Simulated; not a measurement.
**Single-point calculation, with input and output: YMg$_{3}$**

The run: single-point calculation of YMg$_{3}$ (Imm2, 4 atoms in the cell). Method and program: DFT PBEsol, scalar-relativistic, plane waves, PAW, no spin polarisation.

The structure derives from a Materials Project entry. Figures and captions count atoms from 1; the log counts them from 0 in places.

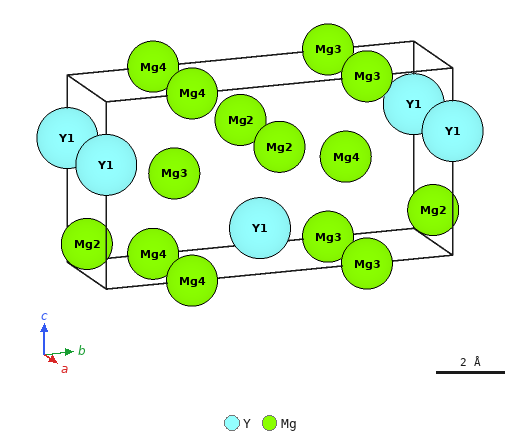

**Figure 1.** The input geometry (spheres-only view of the cell 2 times as large as that of the calculation, set on its symmetry axes, seen slightly off an axis; atoms are numbered from 1 in the order of the input).

## Input
```yaml
crystal:
  lattice:
    - [-1.638368, 5.496742, 2.879418]
    - [1.638368, -5.496742, 2.879418]
    - [1.638368, 5.496742, -2.879418]
  atoms:
    - { symbol: "Y", position: [0.66333, 0.66333, 0.0] }
    - { symbol: Mg, position: [0.169411, 0.669411, 0.5] }
    - { symbol: Mg, position: [0.752772, 0.000296, 0.752476] }
    - { symbol: Mg, position: [0.24782, 0.000296, 0.247524] }
basis:
  ecutwfc: 420
  fft_grid_basis: typed
kpoints:
  mp_grid: { grid: [12, 12, 12] }
hamiltonian:
  xc: pbesol
scf:
  occupations: { method: gaussian, width: 0.05 }
output:
  forces: true
  stress: true
  eigenvalues: true
  bader: true
  write_density: true
  volumetric_format: npy
```

Launched with:
```bash
dft run input.yaml --threads 1 --pin off --max-ram 2560MiB --backend cpu --events-out ev --progress --plain --runs-dir out
```

## What the program printed
```
Engine: dft, aarch64-unknown-linux-gnu
Pseudopotentials: kind: paw
Pseudopotential: Y, paw, valence charge 11, recommended cutoff 420 eV (normal), Y.paw
Pseudopotential: Mg, paw, valence charge 10, recommended cutoff 420 eV (normal), Mg.paw
Functional definition: PBEsol
  exchange = pbesol_x
  correlation = pbesol_c
Crystal: 4 atoms, lattice volume = 103.725 Å³
Basis set: ecut = 420 eV, 2015 PW (Γ), exchange–correlation on 90×90×90 points (8 copies of the dense FFT grid, shifted against one another)
Bands: 25, of which v1, the nominal top of the filled ones, is band 21 counted from 1 (20 counted from 0)
Symmetry: 4 space group operations
Space group: Imm2 (ITA 44), of the structure as read, at distance tolerance 4.7e-5 Å
k-points: 280 of 1728 (time reversal used)
Non-local potential: Y, projectors of the file, l = 0: 3, l = 1: 2, l = 2: 2, l = 3: 1
Non-local potential: Mg, projectors of the file, l = 0: 3, l = 1: 2, l = 2: 1
PAW form: soft (Blöchl's): semilocal exchange-correlation on the pseudo side does not see the compensation charge
PAW frozen core: Y, regenerated for the run's functional, and the local potential with it (the file was generated under x = pbe(κ = 0.804, μ = 0.2195149727645171), c = pbe(β = 0.06672455060314922))
PAW frozen core: Mg, regenerated for the run's functional, and the local potential with it (the file was generated under x = pbe(κ = 0.804, μ = 0.2195149727645171), c = pbe(β = 0.06672455060314922))
PAW one-centre angular grid: Y, 590 points (default); XC on 64 Gauss nodes
PAW one-centre angular grid: Mg, 110 points (default); XC on 64 Gauss nodes
Initial density: superposition of atomic densities (neutral atoms: chi_scale 0, normalization atom), corrected by the library's trained network
Initial wavefunctions: pseudopotential atomic-orbital guess
Functional: x = pbesol(κ = 0.804, μ = 0.12345679012345678), c = pbesol(β = 0.046)
SCF iter   1: F=—  HF=-9531.148485 eV  |F-HF|=—  |Δ(HF+E_count)|=         —  Δρ=2.85e-3  dr2=1.55e-2  ethr=1.77e-3  ⟨swp⟩=6.0  Hψ=32309  notcnv=0
preconditioner: auto → Kerker (q_TF=auto, 2.337 Å⁻¹)  [metal: Δε(μ)=0.002 eV  Ē_g=3.710 eV  σ=0.050 eV  W_gap=0.02  n_scr=22 (ndim 8)  ℏωp=10.9 eV  f_vac=0.000  D(μ)=3.60/eV (n_scr^D=34)]
SCF iter   2: F=—  HF=-9531.145054 eV  |F-HF|=—  |Δ(HF+E_count)|=   3.43e-3  Δρ=1.37e-3  dr2=3.99e-3  ethr=3.79e-5  ⟨swp⟩=1.1  Hψ=9378  notcnv=0
SCF iter   3: F=—  HF=-9531.144249 eV  |F-HF|=—  |Δ(HF+E_count)|=   8.04e-4  Δρ=2.91e-4  dr2=1.96e-4  ethr=9.72e-6  ⟨swp⟩=2.0  Hψ=7792  notcnv=0
SCF iter   4: F=—  HF=-9531.144208 eV  |F-HF|=—  |Δ(HF+E_count)|=   4.14e-5  Δρ=7.58e-5  dr2=1.16e-5  ethr=4.77e-7  ⟨swp⟩=2.0  Hψ=7966  notcnv=0
SCF iter   5: F=—  HF=-9531.144215 eV  |F-HF|=—  |Δ(HF+E_count)|=   6.86e-6  Δρ=2.02e-5  dr2=6.39e-7  ethr=2.82e-8  ⟨swp⟩=2.2  Hψ=9723  notcnv=0
SCF iter   6: F=-9531.144215 eV  HF=-9531.144215 eV  |F-HF|=1.45e-8  |Δ(HF+E_count)|=   1.46e-7  Δρ=4.56e-6  dr2=3.92e-8  ethr=2.44e-10  ⟨swp⟩=6.4  Hψ=27613  notcnv=0
SCF 1 converged in 6 iterations: F = -9531.144215 eV  dr2 = 3.92e-8
  greatest PAW one-centre occupation: 1.000 electrons in one spin orbital (limit 2), on the Mg atom at site 1 (counted from 0), in its partial waves of l = 0
SCF converged after 6 iterations
Free energy (F): -9531.144215 eV
Harris-Foulkes:  -9531.144215 eV  (|F-HF|=1.45e-8)
Internal energy: -9531.139506 eV  (E = F + TS)
E sigma→0 (E₀):  -9531.141860 eV
Entropy (-TS):   -0.004709 eV (-1.177 meV/atom)
Fermi energy:    6.499797 eV
--- Per-component energies (eV) ---
  E_band       = -1189.377869
  E_kinetic    = 529.086748
  E_local      = -5531.366608  (includes V_loc(G=0)·N_el)
  E_nonlocal   = 341.087239
  E_hartree    = 1957.195827
  E_xc         = -255.355890
  E_vxc        = -306.594823  (∫ρ·V_xc dr)
  E_paw        = -3617.611348  (= ΣΔE_a)
  E_vpaw       = -135.983155  (= ΣTr[D̂ρ^β])
  E_aug_tail   = -0.000003  (compensation charges beyond the density's cutoff)
  E_ewald      = -2954.500832
  E_core_change = 0.325360  (= ΣΔE_core)
  E_smearing   = -0.004709  (= −TS)
  E_closure    = -0.000000  (closes the sum)
  Σ components = -9531.144215   (vs F -9531.144215, Δ=0.00e0)
--- Forces (eV/Å), atoms counted from 1 ---
  atom   1  Y      0.00000000     0.00000000    -0.01698709
  atom   2  Mg     0.00000000     0.00000000     0.00610830
  atom   3  Mg     0.00000000     0.05377561     0.00544386
  atom   4  Mg     0.00000000    -0.05377561     0.00544386
  max |Σ_I F_I| component: 8.93e-6 eV/Å
--- Stress (GPa, compression-positive) ---
       -0.754098       0.000000       0.000000
        0.000000      -1.102486       0.000000
        0.000000       0.000000      -0.898901
  P = ⅓ Tr σ = -0.9185 GPa (-9.185 kbar)
--- Band table (eV; the first three rows and the last of 280) ---
  k-point 0: bands = ["-68.9972", "-68.9961", "-68.7842", "-36.1780", "-35.9543", "-35.9409", "-35.9401", "-35.9362", "-35.9263", "-35.9215", "-35.7356", "-35.7206", "-35.7163", "-16.2416", "-16.2228", "-15.8678", "0.3822", "4.4571", "5.1128", "5.2644", "5.6279", "6.0980", "6.6013", "9.3180", "10.2450"]
  k-point 1: bands = ["-68.9971", "-68.9961", "-68.7842", "-36.1738", "-35.9540", "-35.9410", "-35.9408", "-35.9371", "-35.9261", "-35.9216", "-35.7356", "-35.7214", "-35.7162", "-16.2362", "-16.2175", "-15.9152", "0.4974", "4.4520", "5.2002", "5.4422", "5.7583", "6.1714", "6.5838", "9.3663", "9.9436"]
  k-point 2: bands = ["-68.9969", "-68.9960", "-68.7841", "-36.1623", "-35.9530", "-35.9429", "-35.9414", "-35.9395", "-35.9256", "-35.9217", "-35.7354", "-35.7236", "-35.7160", "-16.2213", "-16.2028", "-16.0428", "0.8372", "4.5028", "5.4473", "5.8014", "6.0599", "6.4051", "6.6726", "8.9360", "9.7761"]
  k-point 279: bands = ["-68.9972", "-68.9961", "-68.7842", "-36.1796", "-35.9541", "-35.9409", "-35.9401", "-35.9362", "-35.9244", "-35.9216", "-35.7359", "-35.7206", "-35.7163", "-16.2420", "-16.2248", "-15.8678", "1.5987", "1.7958", "4.5028", "5.1452", "6.5217", "6.8022", "8.7438", "9.4930", "9.9744"]
--- Bader charges: 4 sites ---
  site symbol  charge [e]  shift [e]
     0      Y      0.0885     0.0000
     1     Mg     -0.0459     0.0000
     2     Mg     -0.0213     0.0000
     3     Mg     -0.0213     0.0000
  estimated error of the sums over rays = 6.6e-4 e
```

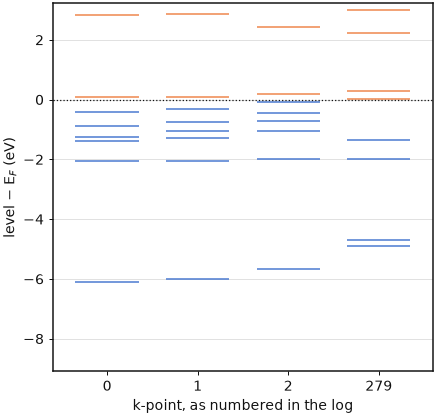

**Figure 2.** Kohn–Sham levels near the Fermi level (dotted) at the few k-points that the log prints; levels within 0.02 eV of each other stand side by side. The system is metallic on the full mesh.

## Key numbers

| quantity | value |
| --- | --- |
| outcome | converged |
| space group (tolerance 0.01 Å) | Imm2 (44) |
| electrons treated | 41 |
| free energy | −9531.1442 eV |
| Fermi energy | 6.500 eV |
| gap on the k-point mesh | none (metallic) |
| pressure | −0.92 GPa |
| largest force (length of the vector) | 0.054 eV/Å |
| hardware | 1 thread of Arm Neoverse V1, 24 GiB of memory available, shared host |
| wall time | 75 s |
| peak memory | 0.75 GiB |
